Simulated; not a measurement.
# BaAlSi (P-6m2): single point

What energy and properties does BaAlSi (P-6m2) have at the given structure? A script is to give a single point; the system is BaAlSi (P-6m2).

All numbers are computed with the Python package of the program. Level of theory: DFT PBEsol, plane waves, PAW.

### 1 The structure

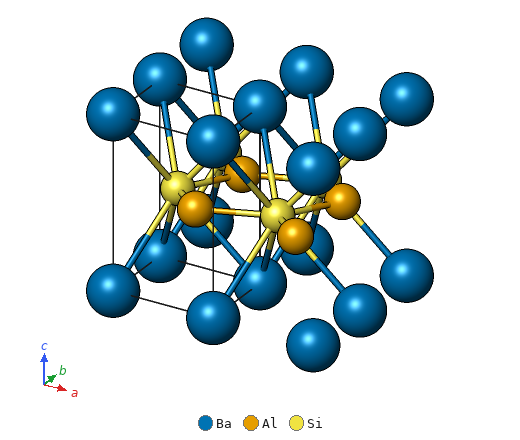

The starting structure, viewed slightly off an axis; barium blue, aluminium amber, silicon yellow. 2×2×1 cells are drawn. Atoms on cell faces are repeated.

The script holds or builds the structure itself.

### 2 The script

scf_baalsi.py reads:

```python
"""Self-consistent field of BaAlSi at the given structure."""

import sys
import warnings

import dft as az
import matplotlib.pyplot as plt
import numpy as np
import pandas as pd
from pymatgen.core import Lattice, Structure
from pymatgen.io.ase import AseAtomsAdaptor


def main() -> None:
    warnings.simplefilter("ignore", az.DeckWarning)

    pmg_structure = Structure(
        Lattice([(4.307614, 0.0, 0.0), (-2.153807, 3.730504, 0.0), (0.0, 0.0, 5.225855)]),
        ["Ba", "Al", "Si"],
        [
            (0.0, 0.0, 0.0),
            (2 / 3, 1 / 3, 0.5),
            (1 / 3, 2 / 3, 0.5),
        ],
    )
    structure = az.Crystal.from_ase(AseAtomsAdaptor.get_atoms(pmg_structure))

    # functional, basis and sampling
    base = structure.calculation()
    base = base.functional("pbesol")
    base = base.basis(260, density_ratio=4).accuracy("low")
    base = base.kpoints(8, 8, 6, shift=0.5).occupations("fermi_dirac", width=0.05)
    base = base.mixing("anderson", preconditioner="none").scf(extra_bands=6, lower_state_search="light")
    base = base.band_table()
    base = base.forces()
    base = base.density()
    try:
        result = base.run(threads=1, backend="cpu")
    except az.NonConvergedError as error:
        sys.exit(f"no convergence: {error}")
    except az.RefusalError as error:
        sys.exit(f"input refused: {error}")
    summary = result.report

    for key in ("converged", "n_iterations", "n_electrons", "n_kpoints", "n_pw", "n_symmetry_ops", "free_energy_ev", "fermi_energy_ev"):
        print(f"{key:18s} {summary[key]}")

    table = np.array(summary["eigenvalues_ev"]) - summary["fermi_energy_ev"]
    filling = np.array(summary["occupations"])
    weights = np.tile(summary["kweights"], len(table) // len(summary["kweights"]))
    print("band   lowest  highest (eV from E_F)  electrons")
    for band in range(table.shape[1]):
        if table[:, band].max() > -12:
            print(f"{band + 1:4d} {table[:, band].min():8.3f} {table[:, band].max():8.3f} {weights @ filling[:, band]:18.4f}")
    print("electrons counted from the table:", round(float(weights @ filling.sum(axis=1)), 5))

    # forces in eV per angstrom
    table = pd.DataFrame(summary["forces_ev_ang"], columns=["fx", "fy", "fz"])
    table.insert(0, "atom", [site["symbol"] for site in summary["lattice"]["sites"]])
    print(table.round(4).to_string())

    field = sum(channel.density_e_per_ang3 for channel in result.density().channels[:2])
    fig, ax = plt.subplots(figsize=(4, 3.4))
    shown = ax.imshow(np.log10(np.clip(field[:, :, 0].T, 1e-3, None)), origin="lower", extent=(0, 1, 0, 1))
    fig.colorbar(shown, label="log10 density (e/A^3)")
    ax.set(xlabel="fraction of grid vector 1", ylabel="fraction of grid vector 2")
    fig.savefig("density_plane.png", dpi=100)
    print(f"plane through the origin: {field[:, :, 0].min():.4f} to {field[:, :, 0].max():.4f} e/A^3")


if __name__ == "__main__":
    main()
```

### 3 Launch

Launch:

```bash
$ python scf_baalsi.py
```

Output:

```text
converged          True
n_iterations       6
n_electrons        17.0
n_kpoints          60
n_pw               793
n_symmetry_ops     4
free_energy_ev     -7009.663378265521
fermi_energy_ev    7.29843561640172
band   lowest  highest (eV from E_F)  electrons
   5   -9.116   -7.192             2.0000
   6   -5.552   -1.699             2.0000
   7   -3.627   -1.194             2.0000
   8   -1.931   -0.924             2.0000
   9   -0.505    1.259             1.0000
  10    0.443    2.837             0.0000
  11    1.685    3.531             0.0000
  12    1.933    3.955             0.0000
  13    2.132    4.978             0.0000
  14    2.403    5.587             0.0000
  15    3.769    6.139             0.0000
electrons counted from the table: 17.0
  atom      fx      fy   fz
0   Ba -0.0044  0.0026  0.0
1   Al -0.0056  0.0033  0.0
2   Si  0.0101 -0.0058  0.0
plane through the origin: 0.0340 to 1.3997 e/A^3
```

Wall time 6.8 s (1 thread of Arm Neoverse V1, shared host); peak memory 0.52 GiB.

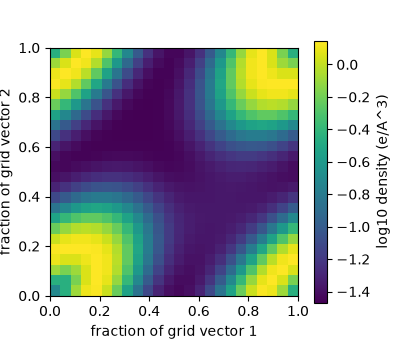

The script's own figure, density_plane.png.

Lines on the test bed's own set-up are left out of the output.

### 4 What the engine kept of the run

From the engine's report, whether the script printed it or not:

| item | value |
| --- | --- |
| SCF cycles in all | 6 |
| k-points solved | 60 |
| plane waves | 793 |
| bands | 15 |
| valence electrons | 17 |
| free energy (eV) | -7009.66338 |
| Fermi level (eV) | 7.298 |

### 5 The same input on the command line

Run from a file, the same calculation prints its log.

input.yaml reads:

```yaml
crystal:
  lattice:
    - [4.307614, 0.0, 0.0]
    - [-2.153807, 3.730504, 0.0]
    - [0.0, 0.0, 5.225855]
  atoms:
    - { symbol: Ba, position: [0.0, 0.0, 0.0] }
    - { symbol: Al, position: [0.6666666666667, 0.3333333333333, 0.5] }
    - { symbol: Si, position: [0.3333333333333, 0.6666666666667, 0.5] }
accuracy: low
basis:
  ecutwfc: 260.0
  ecutrho_ratio: 4
kpoints:
  mp_grid: { grid: [8, 8, 6], shift: [0.5, 0.5, 0.5] }
hamiltonian:
  xc: pbesol
scf:
  n_extra_bands: 6
  lower_state_search: light
  mixing: { algorithm: anderson, preconditioner: none }
  occupations: { method: fermi_dirac, width: 0.05 }
output:
  write_density: true
  forces: true
  eigenvalues: true
```

Launch:

```bash
$ dft run input.yaml --threads 1 --pin off --max-ram 3072MiB --backend cpu --events-out ev --progress --plain --runs-dir out
```

Output (excerpt; [...] marks lines left out):

```text
Warning: basis.ecutwfc = 260 eV is below the records' recommended 420 eV, and the density's cutoff is lower with it unless basis.ecutrho_ratio is high enough to keep the records' density cutoff: compare with a run at a higher cutoff
Warning: basis.ecutrho_ratio = 4 (ecutrho = 1040 eV) is below the records' recommended 1680 eV
Warning: crystal.symmetry: narrowed to the stabiliser of the k-point mesh — unitary ops 12 → 4; excluded 8 operations that carry a point of the 8×8×6 mesh (shift [0.5, 0.5, 0.5]) off the mesh (the run samples exactly the mesh kpoints.mp_grid names, as under crystal.symmetry.detect: false, [...]
Warning: RAYON_NUM_THREADS=1 ignored (pool sized by the plan → 1); use --threads N
scf.n_extra_bands = 6 over 9 filled bands (N_el = 17.0): the run solves 15 bands
[...]
Pseudopotentials: kind: paw
Pseudopotential: Ba, paw, valence charge 10, recommended cutoff 420 eV (normal), Ba.paw
Pseudopotential: Al, paw, valence charge 3, recommended cutoff 420 eV (normal), Al.paw
Pseudopotential: Si, paw, valence charge 4, recommended cutoff 420 eV (normal), Si.paw
Functional definition: PBEsol
[...]
Crystal: 3 atoms, lattice volume = 83.977 Å³
[...]
Bands: 15, of which v1, the nominal top of the filled ones, is band 9 counted from 1 (8 counted from 0)
Symmetry: 4 space group operations
k-points: 60 of 384 (time reversal used)
[...]
SCF iter   1: F=—  HF=-7009.677823 eV  |F-HF|=—  |Δ(HF+E_count)|=         —  Δρ=4.48e-3  dr2=4.99e-2  ethr=1.77e-3  ⟨swp⟩=8.2  Hψ=6590  notcnv=0  defer=3
[...]
SCF iter   6: F=-7009.663378 eV  HF=-7009.663378 eV  |F-HF|=1.02e-8  |Δ(HF+E_count)|=   4.03e-8  Δρ=7.01e-6  dr2=2.43e-8  ethr=5.88e-10  ⟨swp⟩=7.8  Hψ=4942  notcnv=0
[...]
SCF converged after 6 iterations
Stability not checked: this state was not tested for a lower state beside it, because the mixer in use, unlike msr1, does not test its closes by its own steps (another_mixer; see scf.mixing.algorithm and scf.lower_state_search)
Free energy (F): -7009.663378 eV
[...]
E sigma→0 (E₀):  -7009.656319 eV
Entropy (-TS):   -0.014118 eV (-4.706 meV/atom)
Fermi energy:    7.298436 eV
[...]
--- Forces (eV/Å), atoms counted from 1 ---
  atom   1  Ba    -0.00443170     0.00255864     0.00000000
  atom   2  Al    -0.00563631     0.00325412     0.00000000
  atom   3  Si     0.01006773    -0.00581261     0.00000000
[...]
--- Band table (eV; the first three rows and the last of 60) ---
  k-point 0: bands = ["-20.4488", "-5.7881", "-5.5113", "-5.4520", "-1.7323", "5.3756", "5.6432", "6.1381", "7.2900", "8.8008", "9.5107", "9.9125", "10.7761", "11.0480", "11.2518"]
[...]
```

Wall time 4.8 s (1 thread of Arm Neoverse V1, shared host); peak memory 0.32 GiB.

Script and command line differ by 0.000 meV in the energy.

### 6 Summary of results

| quantity | value |
| --- | --- |
| electrons counted from the table (as printed) | 17.0 |
| plane through the origin (as printed) | 0.0340 to 1.3997 e/A^3 |

The run has a cutoff under the recommended one, so its numbers aren't properties of the system. What to keep in mind:
- The cutoff lies under the one recommended for these potentials.
- The computed bands are complete only to about 3.8 eV above the Fermi level.
- For a metal this k-point mesh is coarse: on a finer one energies can move by several to tens of meV an atom and pressures by half a GPa or more, differences at one mesh by less.
- An absolute Fermi energy rests on an arbitrary zero of the periodic potential and has no direct meaning.
- The mesh has less symmetry than the crystal, which the program warned of.
- Grid values close to the nuclei reflect the PAW or pseudopotential construction, not the all-electron fields.
- This cell is a computed structure, which may not be the phase found in nature.
